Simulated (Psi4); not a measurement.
**A workflow on IBr (iodine monobromide)**

Aim: a geometry optimisation (B97-3c/def2-mTZVP), then vibrational wavenumbers of IBr (iodine monobromide). 

The calculation is run with Psi4 1.11.

**Measured values to compare with.**

NIST CCCBDB quotes, for the gas: dipole moment 0.74 D.

The results are compared with them further down.

### 1 Starting point

IBr: 2 atoms, total charge 0, spin state singlet. SMILES: `BrI`. The coordinates come from a PBE0-D4/def2-TZVP relaxation. The run starts from this shape.

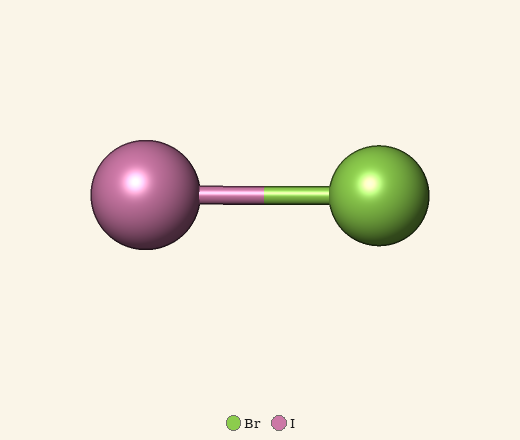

Viewed from a chosen angle; bromine green, iodine pink.

### 2 A structure relaxation at B97-3c/def2-mTZVP (density fitting, core potential) (run 1)

Contents of bri.py:

```python
import psi4

psi4.set_memory('1600 MB')
psi4.set_num_threads(1)
psi4.set_output_file('psi4.out', False)

m = psi4.geometry("""
0 1
Br
I 1 2.46375
""")

psi4.set_options({
    'geom_maxiter': 60,
})

result = psi4.optimize('b97-3c')
print(f'b97-3c energy: {result:.10f} Eh')
m.save_xyz_file('final.xyz', False)
```

On the command line:

```console
$ python bri.py
```

psi4.out:

```text
[...]
    !!!  WARNING: ECP capability is in beta. Please check occupations closely.  !!!
[...]
  Running in c2v symmetry.
[...]
  Nuclear repulsion =  187.937111856418056
[...]
  Multiplicity = 1
[...]
  Nalpha       = 30
  Nbeta        = 30
[...]
    Number of basis functions: 72
[...]
   @DF-RKS iter   1: -2872.20137254656356   -2.67812e+00   4.43715e-02 DIIS/ADIIS
[...]
    !!!  WARNING: ECP capability is in beta. Please check occupations closely.  !!!
[...]
   @DF-RKS iter   7: -2873.17467535012429    0.00000e+00   8.11283e-10 DIIS
[...]
    Orbital Energies [Eh]
    ---------------------
    Doubly Occupied:
       1A1  -480.889575     2A1   -61.954913     3A1   -55.910500
       1B2   -55.904662     1B1   -55.904662     4A1    -8.477406
       5A1    -6.704650     6A1    -6.365687     2B2    -6.347203
       2B1    -6.347203     7A1    -4.773967     3B1    -4.750541
       3B2    -4.750541     8A1    -2.569745     4B1    -2.565159
       4B2    -2.565159     1A2    -2.551790     9A1    -2.551754
      10A1    -1.892126     5B2    -1.885509     5B1    -1.885509
       2A2    -1.866751    11A1    -1.866741    12A1    -0.747356
      13A1    -0.642636    14A1    -0.375695     6B2    -0.304242
       6B1    -0.304242     7B2    -0.239448     7B1    -0.239448
[...]
  @DF-RKS Final Energy: -2873.17467535012429
   => Energetics <=
    Nuclear Repulsion Energy =            184.5974696828524486
    One-Electron Energy =               -4469.0589139269213774
    Two-Electron Energy =                1526.3076400939435189
    DFT Exchange-Correlation Energy =    -115.0131889593467349
    Empirical Dispersion Energy =          -0.0076822406522149
    VV10 Nonlocal Energy =                  0.0000000000000000
    Total Energy =                      -2873.1746753501242893
[...]
 Multipole Moments:
 ------------------------------------------------------------------------------------
     Multipole            Electronic (a.u.)      Nuclear  (a.u.)        Total (a.u.)
 ------------------------------------------------------------------------------------
 L = 1.  Multiply by 2.5417464519 to convert [e a0] to [Debye]
 Dipole X            :          0.0000000            0.0000000            0.0000000
 Dipole Y            :          0.0000000            0.0000000            0.0000000
 Dipole Z            :         57.1424509          -56.8534450            0.2890059
 Magnitude           :                                                    0.2890059
[...]
  -Total Gradient:
     Atom            X                  Y                   Z
    ------   -----------------  -----------------  -----------------
       1       -0.000000000000    -0.000000000000     0.000279637760
       2        0.000000000000     0.000000000000     0.000321290214
[...]
    Final optimized geometry and variables:
    Molecular point group: c2v
    Full point group: C_inf_v
    Geometry (in Angstrom), charge = 0, multiplicity = 1:
    BR
    I             1    2.508323
[set-up sections that repeat, and orbital energies of the middle runs, are left out above]
```

Standard output:

```text
Optimizer: Optimization complete!
b97-3c energy: -2873.1746753501 Eh
```

It took 15 s on 1 thread of Intel Xeon at 2.60GHz (Ice Lake), shared host; peak memory 0.34 GiB.

Steps, from the record of the run:

| step | energy from the first frame kept (eV) | largest force (eV/Å) |
| --- | --- | --- |
| 0 | 0.0000 | 0.5704 |
| 1 | -0.0117 | 0.1483 |
| 2 | -0.0124 | 0.0276 |
| 3 | -0.0124 | 0.0165 |

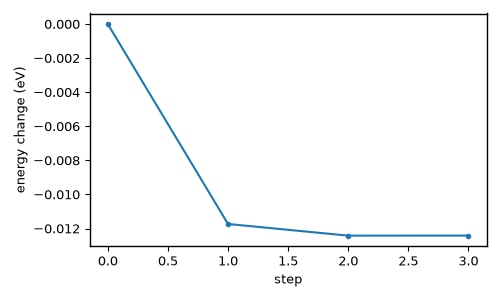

Energy along the run.

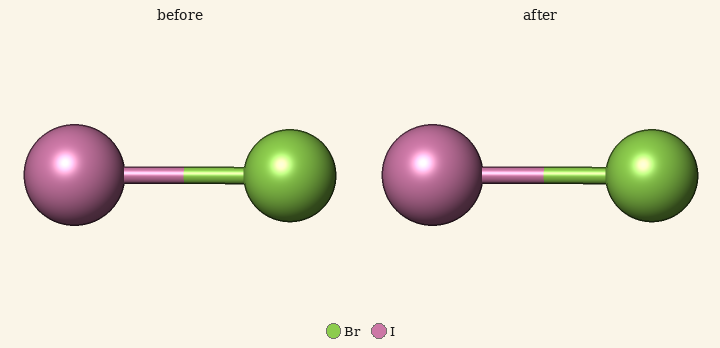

Before and after, at one scale.

After the run. Bond lengths: Br1–I2 2.508 Å.

### 3 Vibrational wavenumbers at B97-3c/def2-mTZVP (density fitting, core potential) (run 2)

Contents of bri.inp:

```
memory 1600 mb

molecule {
  0 1
  Br     0.000000     0.000000    -0.030372
  I      0.000000     0.000000     2.477951
  units angstrom
}

set globals {
  reference rks
  t 298.15
  rotational_symmetry_number 1
}

energy_value = freq('b97-3c')
print_variables()
```

On the command line:

```console
$ psi4 bri.inp bri.out -n 1
```

bri.out (excerpt; [...] marks lines left out):

```text
[...]
    !!!  WARNING: ECP capability is in beta. Please check occupations closely.  !!!
[...]
  Running in c2v symmetry.
[...]
  Nuclear repulsion =  184.597461864460826
[...]
  Multiplicity = 1
[...]
  Nalpha       = 30
  Nbeta        = 30
[...]
    Number of basis functions: 72
[...]
   @DF-RKS iter   1: -2872.19525819010732   -2.60353e+00   4.40476e-02 DIIS/ADIIS
[...]
  Running in cs symmetry.
[...]
   @DF-RKS iter  13: -2873.17467535043306    4.54747e-13   8.34995e-10 DIIS
[...]
  @DF-RKS Final Energy: -2873.17467535043306
   => Energetics <=
    Nuclear Repulsion Energy =            184.5974597538424291
    One-Electron Energy =               -4469.0588951325435119
    Two-Electron Energy =                1526.3076312211178447
    DFT Exchange-Correlation Energy =    -115.0131889533718095
    Empirical Dispersion Energy =          -0.0076822394778795
    VV10 Nonlocal Energy =                  0.0000000000000000
    Total Energy =                      -2873.1746753504330627
[...]
 Multipole Moments:
 ------------------------------------------------------------------------------------
     Multipole            Electronic (a.u.)      Nuclear  (a.u.)        Total (a.u.)
 ------------------------------------------------------------------------------------
 L = 1.  Multiply by 2.5417464519 to convert [e a0] to [Debye]
 Dipole X            :          0.0000000            0.0000000            0.0000000
 Dipole Y            :          0.0086410           -0.0085973            0.0000437
 Dipole Z            :         57.1424534          -56.8534474            0.2890059
 Magnitude           :                                                    0.2890059
[...]
  -Total Gradient:
     Atom            X                  Y                   Z
    ------   -----------------  -----------------  -----------------
       1        0.000000000000     0.000000042286     0.000279617026
       2        0.000000000000     0.000000048584     0.000321311207
[...]
  ==> Harmonic Vibrational Analysis <==
[...]
  Freq [cm^-1]                 252.2792
[...]
  IR activ [km/mol]             1.2751
[...]
  Total E_0, Enthalpy at 0 [K]                                                        -2873.17410062 [Eh]
[...]
  Total H, Enthalpy at  298.15 [K]                                                    -2873.17031269 [Eh]
[...]
  Total G, Gibbs energy at  298.15 [K]                                                -2873.19973869 [Eh]
[...]
```

Standard output:

```text
Warning: used thermodynamics relations inappropriate for low-frequency modes: ['252.2792']
```

It took 20 s on 1 thread of Intel Xeon at 2.60GHz (Ice Lake), shared host; peak memory 0.36 GiB.

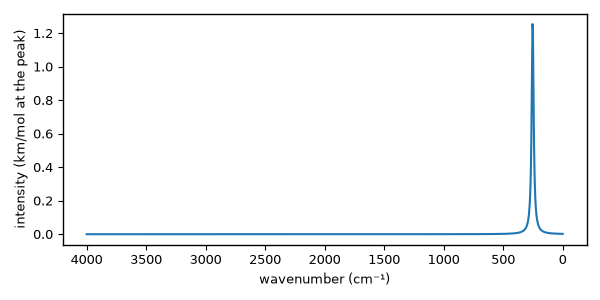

Harmonic infrared spectrum, unscaled, lines broadened by 10 cm⁻¹.

### 4 What came out

| quantity | value |
| --- | --- |
| run 1, B97-3c/def2-mTZVP: total energy at the end | -2873.17468 Eh |
| run 1, B97-3c/def2-mTZVP: dipole moment | 0.73 D |
| run 1, B97-3c/def2-mTZVP: HOMO energy | -6.52 eV |
| run 1, B97-3c/def2-mTZVP: LUMO energy | -4.72 eV |
| run 1, B97-3c/def2-mTZVP: HOMO–LUMO gap | 1.80 eV |
| run 1, B97-3c/def2-mTZVP: bond length | 2.508 Å |
| run 2, B97-3c/def2-mTZVP: harmonic wavenumber | 252 cm⁻¹ |
| run 2, B97-3c/def2-mTZVP: zero-point energy | 1.5 kJ/mol |
| run 2, B97-3c/def2-mTZVP: ideal-gas entropy at 298.15 K (symmetry number 1 as used) | 61.9 cal/(mol K) |

What this shows: The optimisation (run 1, B97-3c/def2-mTZVP) took 4 steps and changed the energy by -0.012 eV. Experiment gives 0.74 D for the dipole moment (NIST CCCBDB), so the computed value is within 0.01 D. The one mode (run 2, B97-3c/def2-mTZVP) is real, so the shape is a minimum at this level.
